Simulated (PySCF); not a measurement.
# RbCl (SMILES [Cl][Rb]) at 6 levels

Wanted: a comparison of 6 runs (PBE0/SBKJC, r2SCAN/SBKJC, wB97X-V/SBKJC, CCSDT(Q)/SBKJC, CCSDT/SBKJC, CCSD(T)/SBKJC) of RbCl. The job is set up through a Python script.

The calculation is run with PySCF 2.14.0.

4 further runs of the same task are left out: 4 set aside as unsound or not needed.

## (1) The molecule

RbCl has 2 atoms, charge 0, and is taken as a singlet. SMILES: `[Cl][Rb]`. The Cl1–Rb2 distance was set to 3.258 Å, away from the relaxed value.

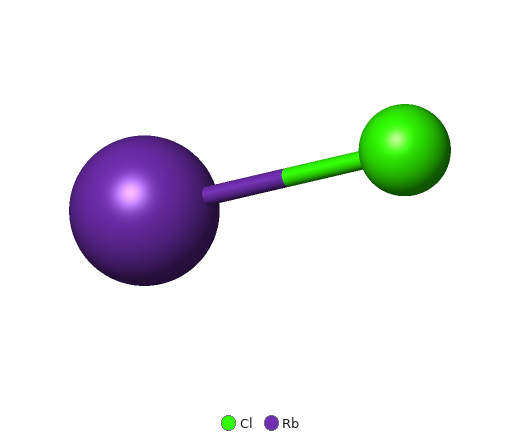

The structure, seen from a chosen angle (chlorine green, rubidium purple).

## (2) The energy at PBE0/SBKJC (core potential) (run 1)

Contents of run.py:

```python
from pyscf import gto, dft

system = gto.M(
    atom='Cl 0.000000 0.000000 -0.542980; Rb 0.000000 0.000000 2.714820',
    max_memory=1860,
    ecp={'Cl': 'sbkjc', 'Rb': 'sbkjc'},
    basis='sbkjc',
    verbose=3,
)

mf = dft.RKS(system, xc='pbe0')
mf.conv_tol = 1e-10
mf.grids.level = 5
mf.kernel()
if not mf.converged:
    mf = mf.newton().run(mf.mo_coeff, mf.mo_occ)

energy = mf.e_tot
print('E = %.10f Eh' % energy)
```

Run with:

```console
OMP_NUM_THREADS=1 python run.py
```

What it wrote:

```text
converged SCF energy = -15.1423614194798
E = -15.1423614195 Eh
```

Run time: 1.1 s. Hardware: 1 thread of Arm Neoverse V2, shared host; peak memory 0.16 GiB.

## (3) A single-point energy at r2SCAN/SBKJC (core potential) (run 2)

Contents of mol.xyz:

```xyz
2

Cl     0.000000     0.000000    -0.542980
Rb     0.000000     0.000000     2.714820
```

Contents of input.py:

```python
from pyscf import gto, dft

mol = gto.Mole()
mol.atom = 'mol.xyz'
mol.ecp = 'sbkjc'
mol.verbose = 4
mol.max_memory = 1860
mol.basis = 'sbkjc'
mol.build()

myscf = dft.RKS(mol, xc='r2scan')
myscf.grids.level = 5
myscf.conv_tol = 1e-10
myscf.kernel()
if not myscf.converged:
    myscf = myscf.newton().run(myscf.mo_coeff, myscf.mo_occ)

e_final = myscf.e_tot
print('Final energy', e_final)
```

Run with:

```console
OMP_NUM_THREADS=1 python input.py
```

What it wrote:

```text
PySCF version 2.14.0

[INPUT] num. atoms = 2
[INPUT] num. electrons = 8
[INPUT] charge = 0
[INPUT] spin (= nelec alpha-beta = 2S) = 0
[INPUT] symmetry False subgroup None
[INPUT] Mole.unit = angstrom
[INPUT] Symbol           X                Y                Z      unit          X                Y                Z       unit  Magmom
[INPUT]  1 Cl     0.000000000000   0.000000000000  -0.542980000000 AA    0.000000000000   0.000000000000  -1.026083491116 Bohr   0.0
[INPUT]  2 Rb     0.000000000000   0.000000000000   2.714820000000 AA    0.000000000000   0.000000000000   5.130266277492 Bohr   0.0

nuclear repulsion = 1.1370374106575
number of shells = 8
number of NR pGTOs = 32
number of NR cGTOs = 16
basis = sbkjc
ecp = sbkjc

******** <class 'pyscf.dft.rks.RKS'> ********
method = RKS
initial guess = minao
damping factor = 0
level_shift factor = 0
DIIS = <class 'pyscf.scf.diis.CDIIS'>
diis_start_cycle = 1
diis_space = 8
diis_damp = 0
SCF conv_tol = 1e-10
SCF conv_tol_grad = None
SCF max_cycles = 50
direct_scf = True
direct_scf_tol = 1e-13
XC library pyscf.dft.libxc version 7.0.0
    S. Lehtola, C. Steigemann, M. J.T. Oliveira, and M. A.L. Marques.,  SoftwareX 7, 1–5 (2018)
XC functionals = r2scan
    J. W. Furness, A. D. Kaplan, J. Ning, J. P. Perdew, and J. Sun.,  J. Phys. Chem. Lett. 11, 8208-8215 (2020)
    J. W. Furness, A. D. Kaplan, J. Ning, J. P. Perdew, and J. Sun.,  J. Phys. Chem. Lett. 11, 9248-9248 (2020)
    J. W. Furness, A. D. Kaplan, J. Ning, J. P. Perdew, and J. Sun.,  J. Phys. Chem. Lett. 11, 8208-8215 (2020)
    J. W. Furness, A. D. Kaplan, J. Ning, J. P. Perdew, and J. Sun.,  J. Phys. Chem. Lett. 11, 9248-9248 (2020)
radial grids:
    Treutler-Ahlrichs [JCP 102, 346 (1995); DOI:10.1063/1.469408] (M4) radial grids

becke partition: Becke, JCP 88, 2547 (1988); DOI:10.1063/1.454033
pruning grids: <function nwchem_prune>
grids dens level: 5
symmetrized grids: False
atomic radii adjust function: <function treutler_atomic_radii_adjust>
small_rho_cutoff = 0
Set gradient conv threshold to 1e-05
Initial guess from minao.
tot grids = 90376
init E= -14.4796047953734
  HOMO = -0.106751326437753  LUMO = -0.0567294945675544  gap/eV = 1.36116
cycle= 1 E= -15.100940323731  delta_E= -0.621  |g|= 0.35  |ddm|= 2.76
  HOMO = -0.272235744708831  LUMO = -0.0622757543150746  gap/eV = 5.71330
cycle= 2 E= -15.106001196454  delta_E= -0.00506  |g|= 0.336  |ddm|= 0.98
  HOMO = -0.150196265740684  LUMO = -0.0486228708018875  gap/eV = 2.76395
cycle= 3 E= -15.1523357191236  delta_E= -0.0463  |g|= 0.0238  |ddm|= 0.479
  HOMO = -0.13858763448289  LUMO = -0.0481124849336698  gap/eV = 2.46195
cycle= 4 E= -15.1526077222226  delta_E= -0.000272  |g|= 0.00146  |ddm|= 0.0416
  HOMO = -0.139223088465858  LUMO = -0.0487648791771796  gap/eV = 2.46149
cycle= 5 E= -15.1526085066199  delta_E= -7.84e-07  |g|= 8.74e-05  |ddm|= 0.00207
  HOMO = -0.139280843601288  LUMO = -0.0488234024964262  gap/eV = 2.46147
cycle= 6 E= -15.1526085095775  delta_E= -2.96e-09  |g|= 1.25e-06  |ddm|= 0.000172
  HOMO = -0.139279774648059  LUMO = -0.0488219367313113  gap/eV = 2.46148
cycle= 7 E= -15.1526085095784  delta_E= -8.67e-13  |g|= 9.74e-08  |ddm|= 3.14e-06
  HOMO = -0.139279682983672  LUMO = -0.0488218674049136  gap/eV = 2.46148
Extra cycle  E= -15.1526085095784  delta_E= 1.78e-14  |g|= 1.03e-07  |ddm|= 3.05e-07
converged SCF energy = -15.1526085095784
Final energy -15.152608509578382
```

Wall time 1.5 s (1 thread of Arm Neoverse V2, shared host); peak memory 0.17 GiB.

Runs 3 to 5 aren't shown in full; the table further down has their settings and results.

## (4) The energy at CCSD(T)/SBKJC (core potential) (run 6)

Contents of job.py:

```python
from pyscf import gto, cc

system = gto.M(
    atom='''
Cl     0.000000     0.000000    -1.026083
Rb     0.000000     0.000000     5.130266
''',
    max_memory=1860,
    verbose=3,
    unit='bohr',
    charge=0,
    spin=0,
    basis='sbkjc',
    ecp={'Cl': 'sbkjc', 'Rb': 'sbkjc'},
)

myscf = system.RHF()
myscf.conv_tol = 1e-10
myscf.kernel()
if not myscf.converged:
    myscf = myscf.newton().run(myscf.mo_coeff, myscf.mo_occ)

mycc = cc.CCSD(myscf)
mycc.kernel()
e_t = mycc.ccsd_t()
energy = mycc.e_tot + e_t
print('Final energy', energy)
```

Run with:

```console
OMP_NUM_THREADS=1 python job.py
```

What it wrote:

```text
converged SCF energy = -14.8979108710622
E(CCSD) = -14.93456124608745  E_corr = -0.03665037502523119
CCSD(T) correction = -0.000436609591165282
Final energy -14.934997855678615
```

Run time: 0.74 s. Hardware: 1 thread of Arm Neoverse V2, shared host; peak memory 0.12 GiB.

## (5) Overview of the runs

| run | level | nlc grid | integration grid | energy (Eh) | dipole moment (D) of the reference | HOMO energy (eV) | LUMO energy (eV) | wall time |
| --- | --- | --- | --- | --- | --- | --- | --- | --- |
| 1 | PBE0/SBKJC (core potential) | – | 5 | -15.142361 | 14.60 | -4.79 | -1.30 | 1.1 s |
| 2 | r2SCAN/SBKJC (core potential) | – | 5 | -15.152609 | 14.51 | -3.79 | -1.33 | 1.5 s |
| 3 | wB97X-V/SBKJC (core potential) | 1 | 5 | -15.135167 | 14.79 | -7.14 | -0.52 | 7.2 s |
| 4 | CCSDT(Q)/SBKJC (core potential) | – | – | -14.935073 | 15.00 | -7.95 | -0.57 | 1.8 s |
| 5 | CCSDT/SBKJC (core potential) | – | – | -14.935096 | 15.00 | -7.95 | -0.57 | 1.6 s |
| 6 | CCSD(T)/SBKJC (core potential) | – | – | -14.934998 | 15.00 | -7.95 | -0.57 | 0.74 s |

## (6) Results

| quantity | value |
| --- | --- |
| run 6: total energy | -14.93500 Eh |
| run 6: dipole moment (Hartree–Fock density) | 15.00 D |
| run 6: HOMO energy (Hartree–Fock orbitals) | -7.95 eV |
| run 6: LUMO energy (Hartree–Fock orbitals) | -0.57 eV |
| run 6: HOMO–LUMO gap (Hartree–Fock orbitals) | 7.38 eV |
| run 6: correlation energy | -37.1 mEh |
| run 6: (T) correction | -0.44 mEh |
| run 6: T1 diagnostic | 0.013 |

What this shows: Over runs 1, 2, 3 the dipole moment (its size) runs from 14.51 D (r2SCAN/SBKJC) to 14.79 D (wB97X-V/SBKJC). Over runs 1, 2, 3 the HOMO–LUMO gap runs from 2.46 eV (r2SCAN/SBKJC) to 6.61 eV (wB97X-V/SBKJC). Totals of different functionals can't be ranked against each other. All runs together took 14 s, the longest 7.2 s.
